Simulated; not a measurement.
## The substitutional impurity P_Si in SiC (P6_3mc) at charge 0

Wanted: the geometry of P_Si at charge 0 in SiC (P6_3mc), and the states that it brings. We take a cell of 108 host atoms with 1 Si taken out and 1 P put in.

Method: plane-wave PAW DFT, r2SCAN; relaxation and single points of a defect supercell.

### Step 1. Starting point

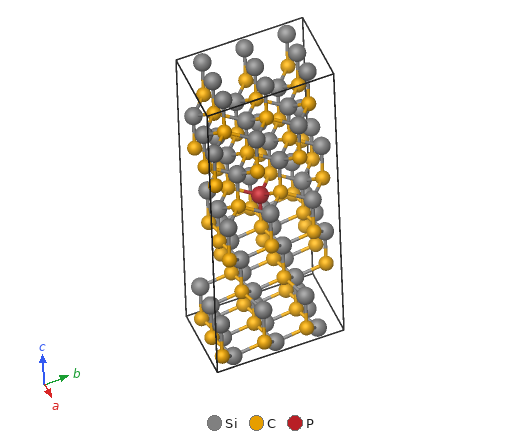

The cell as given, slightly off an axis (silicon grey, carbon orange, phosphorus red). Some periodic images of atoms are drawn too.

The cell holds 108 atoms: 53 Si, 54 C and 1 P. Cell: a = 9.236 Å, b = 9.236 Å, c = 15.108 Å, α = 90.0°, β = 90.0°, γ = 120.0°. It derives from SiC (space group P6_3mc). Nearest the centre at fractional (0.667, 0.667, 0.500): P101 at 0.00 Å, C71 at 1.89 Å, C107 at 1.89 Å, C59 at 1.89 Å, C104 at 1.89 Å, Si77 at 3.08 Å, Si53 at 3.08 Å, Si5 at 3.08 Å.

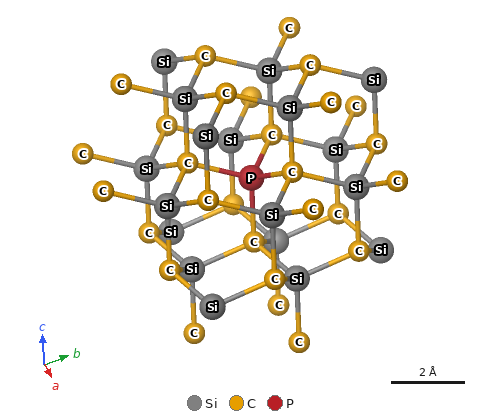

The atoms within 5 Å of the centre.

The host's dielectric constants go in as inputs: (7.09, 7.09, 7.35) for the electrons alone, (10.43, 10.43, 10.95) with the ions, computed on the host (DFPT, PBEsol, on the r2SCAN cell), and a cell off the functional's own equilibrium shifts the ionic part.

The cell's shortest repeat is 9.2 Å.

Spin is on, and the cell's moment is fixed at 1 μB.

### Step 2. Relaxation, r2SCAN

Random displacements of about 0.05 Å break the site symmetry at the start, so that the relaxation can reach a distorted minimum if there is one. Forces are taken at one point at (¼, ¼, ¼). The electron count is odd, so at least one spin is unpaired; this run locks the moment at 1 μB.

The input, q0_M1.relax/input.yaml:

```yaml
crystal:
  lattice:
    - [3.07866498, 0.0, 0.0]
    - [-1.53933249, 2.66620208, 0.0]
    - [0.0, 0.0, 15.1078644]
  atoms:
    - { symbol: Si, position: [0.33333333, 0.66666667, 0.8329854] }
    - { symbol: Si, position: [0.66666667, 0.33333333, 0.3329854] }
    - { symbol: Si, position: [0.66666667, 0.33333333, 0.66650102] }
    - { symbol: Si, position: [0.33333333, 0.66666667, 0.16650102] }
    - { symbol: Si, position: [0.0, 0.0, 0.49972248] }
    - { symbol: Si, position: [0.0, 0.0, 0.99972248] }
    - { symbol: C, position: [0.0, 0.0, 0.87436694] }
    - { symbol: C, position: [0.0, 0.0, 0.37436694] }
    - { symbol: C, position: [0.33333333, 0.66666667, 0.70799668] }
    - { symbol: C, position: [0.66666667, 0.33333333, 0.20799668] }
    - { symbol: C, position: [0.66666667, 0.33333333, 0.54152848] }
    - { symbol: C, position: [0.33333333, 0.66666667, 0.04152848] }
  supercell: [3, 3, 1]
  defects: [{ substitution: { at: 100, symbol: P } }]
basis:
  ecutwfc: 500
  xc_grid: 2
hamiltonian:
  xc: r2scan
  pseudopotentials: { kind: paw, paw: { folder: soft_1 } }
kpoints:
  mp_grid: { grid: [1, 1, 1], shift: [0.25, 0.25, 0.25] }
magnetization:
  spin_polarized: true
  initial_magnetization: 1
  spin_locking: { lock_magnetization: hard }
scf:
  occupations: { method: fixed }
  max_iter: 60
output:
  forces: true
  charged_corrections:
    epsilon: [7.09, 7.09, 7.35]
    static_epsilon: [10.43, 10.43, 10.95]
relax:
  f_tol: 0.02
  max_steps: 80
  random_displacement: { amplitude: 0.05, seed: 7288 }
checkpoint:
  write: "../q0_M1.relax.run"
  compress: false
  write_wavefunctions: true
  write_every: 100000
```

Started as:

```bash
$ dft run input.yaml --threads 4 --pin off --max-ram 15073MiB --backend cpu --events-out ev --progress --plain --runs-dir out
```

Numbers of over 12 decimals in the logs are rounded to 6 here.

The log of the run:

```text
[... repeated set-up lines and file paths are left out, and long positions are rounded to six places ...]
Warning: This run holds its total moment fixed (magnetization.spin_locking.lock_magnetization: hard) and mixes its density by anderson or broyden (scf.mixing.algorithm, typed or taken by auto). [...]
Engine: dft, aarch64-unknown-linux-gnu
Pseudopotentials: kind: paw
Pseudopotential: Si, paw, valence charge 4, recommended cutoff 500 eV (meta_gga), soft_1/Si.paw
Pseudopotential: C, paw, valence charge 4, recommended cutoff 500 eV (meta_gga), soft_1/C.paw
Pseudopotential: P, paw, valence charge 5, recommended cutoff 500 eV (meta_gga), soft_1/P.paw
Functional definition: r2SCAN
  parameter k0 = 0.174
  parameter k1 = 0.065
  parameter a1 = 4.9479
  exchange = r2scan_x(k0 = k0, k1 = k1, a1 = a1)
  correlation = r2scan_c
Crystal: 108 atoms, lattice volume = 1116.095 Å³
Basis set: ecut = 500 eV, 28399 PW (Γ), exchange–correlation on 144×144×240 points (8 copies of the dense FFT grid, shifted against one another)
Bands: 325, of which v1, the nominal top of the filled ones, is band 217 counted from 1 (216 counted from 0)
Symmetry: 1 space group operations
k-points: 1
Non-local potential: Si, projectors of the file, l = 0: 2, l = 1: 2, l = 2: 1
Non-local potential: C, projectors of the file, l = 0: 2, l = 1: 2, l = 2: 1
Non-local potential: P, projectors of the file, l = 0: 2, l = 1: 2, l = 2: 1
PAW form: soft (Blöchl's): semilocal exchange-correlation on the pseudo side does not see the compensation charge
PAW frozen core: Si, regenerated for the run's functional (the file was generated under x = pbe(κ = 0.804, μ = 0.219515), c = pbe(β = 0.066725))
PAW frozen core: C, regenerated for the run's functional (the file was generated under x = pbe(κ = 0.804, μ = 0.219515), c = pbe(β = 0.066725))
PAW frozen core: P, regenerated for the run's functional (the file was generated under x = pbe(κ = 0.804, μ = 0.219515), c = pbe(β = 0.066725))
PAW one-centre angular grid: Si, 302 points (default); XC on 160 Gauss nodes
PAW one-centre angular grid: C, 302 points (default); XC on 219 of its mesh's 2255 points in the sphere
PAW one-centre angular grid: P, 302 points (default); XC on 160 Gauss nodes
Initial density: superposition of atomic densities (chi_scale 0.1, normalization cell)
Starting moments: Σ|m| = 1 μB on 108 of 108 sites
Initial wavefunctions: pseudopotential atomic-orbital guess
Functional: x = r2scan, c = r2scan; τ floored in thin density (d = 2e-4 eV/Å³)
SCF iter   1: F=—  HF=-48323.108166 eV  |F-HF|=—  |Δ(HF+E_count)|=         —  Δρ=7.21e-2 (↑7.16e-2 ↓7.21e-2)  dr2=2.87e2  dr2_τ=7.44e0  dr2_m=4.53e-3  M=1.000 μB ∫|m|=1.001 μB  β_m=1.20  ethr=3.10e-3  ⟨swp⟩=5.0  Hψ=2224  notcnv=0  defer=208
preconditioner: auto → Resta (q_TF=auto, 2.330 Å⁻¹)  ε∞=3.8  [insulator: Δε(μ)=0.036 eV  Ē_g=13.754 eV  n_scr=244 (ndim 8)  ℏωp=23.1 eV  f_vac=0.000  ε∞_Penn≈3.8]
spin=Collinear: Resta preconditioning applied to the charge; magnetization (m = ρ↑ − ρ↓) channel mixes plain (no charge-response kernel on spin).
SCF iter   2: F=—  HF=-48266.388520 eV  |F-HF|=—  |Δ(HF+E_count)|=    5.67e1  Δρ=4.17e-2 (↑4.17e-2 ↓4.17e-2)  dr2=9.32e1  dr2_τ=3.90e-1  dr2_m=8.54e-4  M=1.000 μB ∫|m|=1.099 μB  β_m=1.20  ethr=3.10e-3  ⟨swp⟩=3.0  Hψ=1110  notcnv=0  defer=212  κ⁻¹=1.0e0(r=1)
SCF iter   3: F=—  HF=-48248.996741 eV  |F-HF|=—  |Δ(HF+E_count)|=    1.74e1  Δρ=1.58e-2 (↑1.58e-2 ↓1.57e-2)  dr2=7.68e0  dr2_τ=3.54e-2  dr2_m=4.13e-4  M=1.000 μB ∫|m|=1.184 μB  β_m=1.20  ethr=3.10e-3  ⟨swp⟩=3.0  Hψ=1109  notcnv=0  defer=210  κ⁻¹=6.1e-2(r=2)
SCF iter   4: F=—  HF=-48249.737640 eV  |F-HF|=—  |Δ(HF+E_count)|=   7.41e-1  Δρ=1.04e-2 (↑1.04e-2 ↓1.04e-2)  dr2=2.77e0  dr2_τ=1.50e-2  dr2_m=4.65e-5  M=1.000 μB ∫|m|=1.175 μB  β_m=1.20  ethr=1.77e-3  ⟨swp⟩=2.0  Hψ=918  notcnv=0  defer=213  κ⁻¹=3.4e-3(r=3)
SCF iter   5: F=—  HF=-48250.201389 eV  |F-HF|=—  |Δ(HF+E_count)|=   4.64e-1  Δρ=1.19e-3 (↑1.17e-3 ↓1.19e-3)  dr2=5.15e-2  dr2_τ=8.60e-4  dr2_m=2.48e-4  M=1.000 μB ∫|m|=1.156 μB  β_m=1.20  ethr=6.39e-4  ⟨swp⟩=3.0  Hψ=880  notcnv=0  defer=212  κ⁻¹=6.6e-5(r=4)
SCF iter   6: F=—  HF=-48250.202021 eV  |F-HF|=—  |Δ(HF+E_count)|=   6.32e-4  Δρ=6.71e-4 (↑6.71e-4 ↓6.67e-4)  dr2=1.54e-2  dr2_τ=1.06e-4  dr2_m=4.32e-5  M=1.000 μB ∫|m|=1.155 μB  β_m=1.20  ethr=1.19e-5  ⟨swp⟩=3.0  Hψ=883  notcnv=0  defer=213  κ⁻¹=4.4e-5(r=5)
SCF iter   7: F=—  HF=-48250.204818 eV  |F-HF|=—  |Δ(HF+E_count)|=   2.80e-3  Δρ=3.61e-4 (↑3.59e-4 ↓3.61e-4)  dr2=3.35e-3  dr2_τ=2.21e-5  dr2_m=1.81e-5  M=1.000 μB ∫|m|=1.155 μB  β_m=1.20  ethr=3.56e-6  ⟨swp⟩=3.0  Hψ=736  notcnv=0  defer=213  κ⁻¹=7.4e-6(r=6)
SCF iter   8: F=—  HF=-48250.205346 eV  |F-HF|=—  |Δ(HF+E_count)|=   5.29e-4  Δρ=1.81e-4 (↑1.81e-4 ↓1.78e-4)  dr2=9.28e-4  dr2_τ=5.01e-6  dr2_m=1.36e-5  M=1.000 μB ∫|m|=1.155 μB  β_m=1.20  ethr=7.73e-7  ⟨swp⟩=2.0  Hψ=1085  notcnv=0  defer=213  κ⁻¹=3.6e-6(r=7)
SCF iter   9: F=—  HF=-48250.205808 eV  |F-HF|=—  |Δ(HF+E_count)|=   4.62e-4  Δρ=3.81e-5 (↑3.81e-5 ↓3.77e-5)  dr2=6.40e-5  dr2_τ=6.68e-7  dr2_m=9.47e-7  M=1.000 μB ∫|m|=1.155 μB  β_m=1.20  ethr=2.14e-7  ⟨swp⟩=2.0  Hψ=875  notcnv=0  defer=213  κ⁻¹=3.6e-7(r=8)
SCF iter  10: F=—  HF=-48250.205810 eV  |F-HF|=—  |Δ(HF+E_count)|=   1.78e-6  Δρ=1.94e-5 (↑1.89e-5 ↓1.94e-5)  dr2=1.17e-5  dr2_τ=7.82e-8  dr2_m=5.24e-8  M=1.000 μB ∫|m|=1.155 μB  β_m=1.20  ethr=2.31e-9  ⟨swp⟩=5.0  Hψ=1959  notcnv=0  κ⁻¹=1.2e-7(r=8)
SCF iter  11: F=-48250.205803 eV  HF=-48250.205804 eV  |F-HF|=1.12e-6  |Δ(HF+E_count)|=   5.88e-6  Δρ=1.04e-5 (↑1.04e-5 ↓1.01e-5)  dr2=2.95e-6  dr2_τ=2.40e-8  dr2_m=3.35e-8  M=1.000 μB ∫|m|=1.155 μB  ethr=2.31e-9  ⟨swp⟩=3.5  Hψ=1525  notcnv=0
SCF 1 converged in 11 iterations: F = -48250.205803 eV  dr2 = 2.95e-6
  greatest PAW one-centre occupation: 0.746 electrons in one spin orbital (limit 2), on the P atom at site 100 (counted from 0), in its partial waves of l = 0
relax step   1: F+E_penalty+E_count = -48250.20580275 eV  Δ(F+E_penalty+E_count) = +0.000e0 eV  max|allowed force component| = 2.666e0 eV/Å  Δτ_max = 0.0000 Å  (11 SCF iters, dr2 threshold 1.00e-5 eV, accepted)
[... the SCF cycles and remarks between the steps are left out from here to the last step ...]
relax step   2: F+E_penalty+E_count = -48252.97763098 eV  Δ(F+E_penalty+E_count) = -2.772e0 eV  max|allowed force component| = 1.401e0 eV/Å  Δτ_max = 0.0646 Å  (7 SCF iters, dr2 threshold 1.00e-4 eV, accepted)
relax step   3: F+E_penalty+E_count = -48253.99707620 eV  Δ(F+E_penalty+E_count) = -1.019e0 eV  max|allowed force component| = 1.861e-1 eV/Å  Δτ_max = 0.0533 Å  (7 SCF iters, dr2 threshold 1.00e-4 eV, accepted)
[...]
relax step   8: F+E_penalty+E_count = -48254.01617358 eV  Δ(F+E_penalty+E_count) = -6.732e-4 eV  max|allowed force component| = 2.069e-2 eV/Å  Δτ_max = 0.0025 Å  (5 SCF iters, dr2 threshold 1.43e-6 eV, accepted)
SCF iter   1: F=—  HF=-48254.016646 eV  |F-HF|=—  |Δ(HF+E_count)|=         —  Δρ=6.06e-5 (↑6.06e-5 ↓5.15e-5)  dr2=1.28e-4  dr2_τ=2.20e-5  dr2_m=5.16e-6  M=1.000 μB ∫|m|=1.140 μB  β_m=1.20  ethr=3.52e-7  ⟨swp⟩=4.5  Hψ=1236  notcnv=0  defer=213
SCF iter   2: F=—  HF=-48254.016694 eV  |F-HF|=—  |Δ(HF+E_count)|=   4.82e-5  Δρ=4.50e-5 (↑4.50e-5 ↓3.88e-5)  dr2=7.76e-5  dr2_τ=1.10e-7  dr2_m=1.01e-6  M=1.000 μB ∫|m|=1.141 μB  β_m=1.20  ethr=2.96e-8  ⟨swp⟩=2.0  Hψ=1096  notcnv=0  defer=210  κ⁻¹=1.0e0(r=1)
SCF iter   3: F=—  HF=-48254.016238 eV  |F-HF|=—  |Δ(HF+E_count)|=   4.56e-4  Δρ=2.72e-5 (↑2.72e-5 ↓2.64e-5)  dr2=3.64e-5  dr2_τ=5.11e-8  dr2_m=1.80e-8  M=1.000 μB ∫|m|=1.141 μB  β_m=1.20  ethr=1.79e-8  ⟨swp⟩=2.5  Hψ=875  notcnv=0  defer=208  κ⁻¹=1.8e-1(r=2)
SCF iter   4: F=—  HF=-48254.016235 eV  |F-HF|=—  |Δ(HF+E_count)|=   2.24e-6  Δρ=1.23e-5 (↑8.18e-6 ↓1.23e-5)  dr2=5.67e-6  dr2_τ=1.79e-8  dr2_m=9.73e-8  M=1.000 μB ∫|m|=1.141 μB  β_m=1.20  ethr=8.40e-9  ⟨swp⟩=2.0  Hψ=865  notcnv=0  defer=208  κ⁻¹=3.8e-2(r=3)
SCF iter   5: F=—  HF=-48254.016237 eV  |F-HF|=—  |Δ(HF+E_count)|=   1.77e-6  Δρ=3.50e-6 (↑3.44e-6 ↓3.50e-6)  dr2=4.96e-7  dr2_τ=1.91e-9  dr2_m=3.83e-9  M=1.000 μB ∫|m|=1.141 μB  β_m=1.20  ethr=1.31e-9  ⟨swp⟩=2.0  Hψ=875  notcnv=0  defer=208  κ⁻¹=2.1e-3(r=4)
SCF iter   6: F=—  HF=-48254.016237 eV  |F-HF|=—  |Δ(HF+E_count)|=   1.17e-7  Δρ=1.65e-6 (↑1.62e-6 ↓1.65e-6)  dr2=8.12e-8  dr2_τ=3.98e-10  dr2_m=2.90e-9  M=1.000 μB ∫|m|=1.141 μB  β_m=1.20  ethr=2.31e-11  ⟨swp⟩=2.5  Hψ=1859  notcnv=0  κ⁻¹=7.0e-4(r=5)
SCF iter   7: F=—  HF=-48254.016237 eV  |F-HF|=—  |Δ(HF+E_count)|=   2.56e-8  Δρ=8.80e-7 (↑8.80e-7 ↓8.28e-7)  dr2=2.43e-8  dr2_τ=1.36e-10  dr2_m=1.11e-9  M=1.000 μB ∫|m|=1.141 μB  β_m=1.20  ethr=1.88e-11  ⟨swp⟩=3.0  Hψ=1470  notcnv=0  κ⁻¹=2.0e-4(r=6)
SCF iter   8: F=-48254.016237 eV  HF=-48254.016237 eV  |F-HF|=3.93e-10  |Δ(HF+E_count)|=   1.88e-8  Δρ=3.17e-7 (↑3.07e-7 ↓3.17e-7)  dr2=3.65e-9  dr2_τ=1.75e-11  dr2_m=2.00e-10  M=1.000 μB ∫|m|=1.141 μB  ethr=5.62e-12  ⟨swp⟩=3.5  Hψ=1487  notcnv=0
SCF 9 converged in 8 iterations: F = -48254.016237 eV  dr2 = 3.65e-9
relax step   9: F+E_penalty+E_count = -48254.01623722 eV  Δ(F+E_penalty+E_count) = -6.364e-5 eV  max|allowed force component| = 9.540e-3 eV/Å  Δτ_max = 0.0012 Å  (8 SCF iters, accepted)
NSCF: frozen V_eff on 1 k-points
the band table was solved once a step of the walk had ended and its energy, with any forces and stress, was formed, with the checks that follow a solve (3464 applications of the Hamiltonian). They found nothing against the state; [...]
iter 1 solved again at ethr=1.00e-12 eV; its pass at ethr=3.10e-3 eV (dr2=3.68e-9 eV) is discarded
SCF iter   1: F=—  HF=-48254.016237 eV  |F-HF|=—  |Δ(HF+E_count)|=         —  Δρ=3.18e-7 (↑3.07e-7 ↓3.18e-7)  dr2=3.67e-9  dr2_τ=1.75e-11  dr2_m=2.00e-10  M=1.000 μB ∫|m|=1.141 μB  β_m=1.20  ethr=1.00e-12  ⟨swp⟩=2.5  Hψ=2147  notcnv=0
SCF iter   2: F=-48254.016237 eV  HF=-48254.016237 eV  |F-HF|=4.22e-10  |Δ(HF+E_count)|=  1.02e-10  Δρ=2.38e-7 (↑2.38e-7 ↓2.09e-7)  dr2=2.29e-9  dr2_τ=7.09e-12  dr2_m=2.13e-11  M=1.000 μB ∫|m|=1.141 μB  ethr=1.00e-12  ⟨swp⟩=2.0  Hψ=1090  notcnv=0
SCF 10 converged in 2 iterations: F = -48254.016237 eV  dr2 = 2.29e-9
NSCF: frozen V_eff on 1 k-points
the band table was solved once a step of the walk had ended and its energy, with any forces and stress, was formed, with the checks that follow a solve (2086 applications of the Hamiltonian). They found nothing against the state; [...]
SCF converged after 2 iterations
Stability not checked: this state was not tested for a lower state beside it, because the mixer in use, unlike msr1, does not test its closes by its own steps (another_mixer; see scf.mixing.algorithm and scf.lower_state_search)
Magnetization: 1.0000 μB (217.0000 up, 216.0000 down)
Absolute magnetization: 1.1453 μB (∫|ρ↑−ρ↓|, with the PAW one-centre terms)
Spin contamination: 0.0009 ħ² per cell (⟨S²⟩ above its minimum at these occupations)
Per-site moments (μB) at R_I (Å): [(0.0014114, 0.776376), (0.00130592, 0.775620), (0.0042623, 0.775766), [... 105 left out ...]
Free energy (F): -48254.016237 eV
Harris-Foulkes:  -48254.016237 eV  (|F-HF|=4.22e-10)
Internal energy: -48254.016237 eV  (E = F + TS)
E sigma→0 (E₀):  -48254.016237 eV
Fermi energy:    12.106085 (↑ 12.106085, ↓ 9.127408) eV
--- Per-component energies (eV) ---
  E_band       = 1365.734707
  E_kinetic    = 7233.992466
  E_local      = -5153.987560  (includes V_loc(G=0)·N_el)
  E_nonlocal   = 2385.953977
  E_hartree    = 1744.112411
  E_xc         = -5492.356124
  E_vxc        = -6375.984968  (∫ρ·V_xc dr)
  E_paw        = -33520.920490  (= ΣΔE_a)
  E_vpaw       = -509.600386  (= ΣTr[D̂ρ^β])
  E_aug_tail   = 0.000783  (compensation charges beyond the density's cutoff)
  E_vtau       = 297.135650  (kinetic-family band-sum trace: ∫τ·v_τ [+ j·A + Jᵃ·Aᵃ] dr)
  E_ewald      = -15445.332114
  E_core_change = -5.479586  (= ΣΔE_core)
  E_smearing   = -0.000000  (= −TS)
  E_closure    = 0.000000  (closes the sum)
  Σ components = -48254.016237   (vs F -48254.016237, Δ=0.00e0)
--- Forces (eV/Å), atoms counted from 1 ---
  atom   1  Si    -0.00188337     0.00064449    -0.00062872
  atom   2  Si     0.00129663    -0.00168173    -0.00257301
  [... 2 atoms left out ...]
  atom   5  Si     0.00417923    -0.00368776     0.00526034
  [... 47 atoms left out ...]
  atom  53  Si     0.00437327    -0.00310614     0.00419620
  [... 5 atoms left out ...]
  atom  59  C      0.00003280     0.00012719    -0.00063734
  [... 5 atoms left out ...]
  atom  65  Si     0.00082783    -0.00030185     0.00209223
  [... 5 atoms left out ...]
  atom  71  C     -0.00282470     0.00154011    -0.00290184
  [... 5 atoms left out ...]
  atom  77  Si     0.00082258    -0.00038902     0.00313326
  [... 11 atoms left out ...]
  atom  89  Si    -0.00539439     0.00161882    -0.00553294
  [... 11 atoms left out ...]
  atom 101  P      0.00594271    -0.00347302     0.00420148
  [... 2 atoms left out ...]
  atom 104  C     -0.00221808     0.00000342    -0.00270341
  [... 2 atoms left out ...]
  atom 107  C      0.00069459     0.00101007     0.00074188
  [... 1 atom left out ...]
  max |Σ_I F_I| component: 8.24e-2 eV/Å
--- Band table (eV) ---
  k-point 0 ↑: bands = ["-7.0156", "-6.2918", "-6.0916", "-5.9444", [... 317 left out ...] "18.0626", "18.1104", "18.1380", "18.1760"]
  k-point 0 ↓: bands = ["-6.9799", "-6.2773", "-6.0745", "-5.9277", [... 317 left out ...] "18.0787", "18.1296", "18.1571", "18.1977"]
--- Relaxed structure (9 steps of the walk, 9 accepted, 0 SCFs on fresh bases) ---
  F+E_penalty+E_count = -48254.01623722 eV   max|allowed force component| = 9.540e-3 eV/Å
  atoms:
    - { symbol: Si, position: [0.111503, 0.220923, 0.832851] }
    - { symbol: Si, position: [0.221866, 0.112739, 0.332555] }
    [... 2 atoms left out ...]
    - { symbol: Si, position: [-0.000770, 0.002935, 0.498937] }
    [... 47 atoms left out ...]
    - { symbol: Si, position: [0.330805, 0.334529, 0.498967] }
    [... 5 atoms left out ...]
    - { symbol: C, position: [0.558649, 0.451788, 0.540474] }
    [... 5 atoms left out ...]
    - { symbol: Si, position: [0.331069, 0.665610, 0.499143] }
    [... 5 atoms left out ...]
    - { symbol: C, position: [0.558388, 0.775041, 0.540496] }
    [... 5 atoms left out ...]
    - { symbol: Si, position: [0.668115, 0.002637, 0.499138] }
    [... 11 atoms left out ...]
    - { symbol: Si, position: [0.668216, 0.334127, 0.499512] }
    [... 11 atoms left out ...]
    - { symbol: P, position: [0.665763, 0.668081, 0.499678] }
    [... 2 atoms left out ...]
    - { symbol: C, position: [0.666103, 0.668872, 0.378374] }
    [... 2 atoms left out ...]
    - { symbol: C, position: [0.881689, 0.774763, 0.540377] }
    [... 1 atom left out ...]
```

Wall time 8.9 min (4 threads of Arm Neoverse V2, shared host); peak memory 5.3 GiB.

Step by step:

| step | energy less that of the first step (eV) | largest force component (eV/Å) |
| --- | --- | --- |
| 1 | 0.0000 | 2.6659 |
| 2 | -2.7718 | 1.4011 |
| 3 | -3.7913 | 0.1861 |
| 4 | -3.8002 | 0.0600 |
| 5 | -3.8040 | 0.0758 |
| 6 | -3.8069 | 0.0581 |
| 7 | -3.8097 | 0.0493 |
| 8 | -3.8104 | 0.0207 |
| 9 | -3.8104 | 0.0095 |

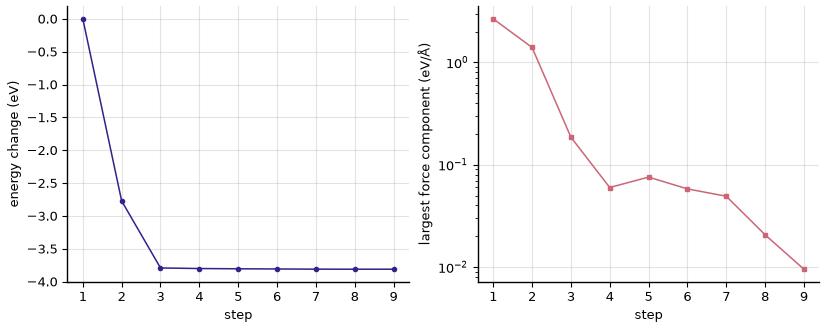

Energy and largest force along the relaxation.

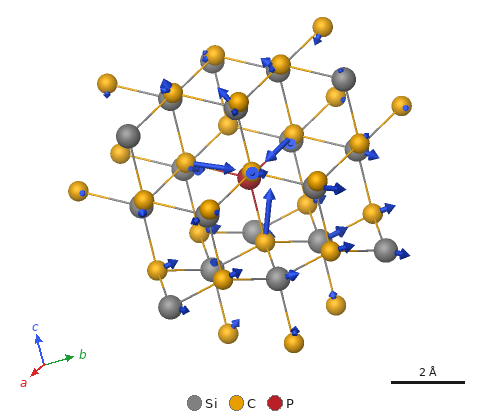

Displacements in the relaxation from the typed sites near the centre, exaggerated; the longest in the cell stands for 0.06 Å.

The atoms that moved most (Å, from the sites as typed, ahead of the random displacement):

| atom | dx | dy | dz | length |
| --- | --- | --- | --- | --- |
| C104 | -0.014 | 0.017 | 0.060 | 0.064 |
| C59 | -0.004 | 0.058 | -0.016 | 0.060 |
| C107 | -0.051 | -0.025 | -0.018 | 0.060 |
| C71 | 0.040 | -0.023 | -0.016 | 0.049 |
| Si5 | -0.019 | 0.022 | -0.012 | 0.032 |
| Si62 | -0.024 | 0.021 | 0.003 | 0.032 |
| Si53 | -0.027 | 0.008 | -0.012 | 0.031 |
| Si99 | 0.000 | -0.013 | 0.021 | 0.024 |

The largest force component ends at 0.0095 eV/Å, within the tolerance of 0.02 eV/Å. The energy fell by 3.81 eV, counted from the randomly displaced start.

Neighbours of P101 at the end:

| atom | distance (Å) |
| --- | --- |
| C71 | 1.822 |
| C104 | 1.833 |
| C107 | 1.833 |
| C59 | 1.837 |
| Si77 | 3.079 |
| Si63 | 3.080 |
| Si65 | 3.080 |
| Si5 | 3.086 |
| Si50 | 3.087 |
| Si53 | 3.087 |
| Si62 | 3.088 |
| Si98 | 3.090 |
| Si29 | 3.095 |
| Si89 | 3.096 |
| Si99 | 3.102 |
| Si51 | 3.106 |

[end of part 1 of 2]

[Logs are printed without paths, hosts, clocks, repeated set-up lines and the standing remarks that a program may print on its own settings, such as how far it seeks lower states.]

[Hosts, paths, dates, database ids (printed as entryN), source tags and the programs' standing remarks are cut or masked in the printed files.]

[A defect's name tells the site on which it was built; relaxed atoms can leave that site.]

[For some hosts the program warned that the k-mesh of the response run may be too coarse for force constants and the static dielectric constant; such warnings are not shown here.]
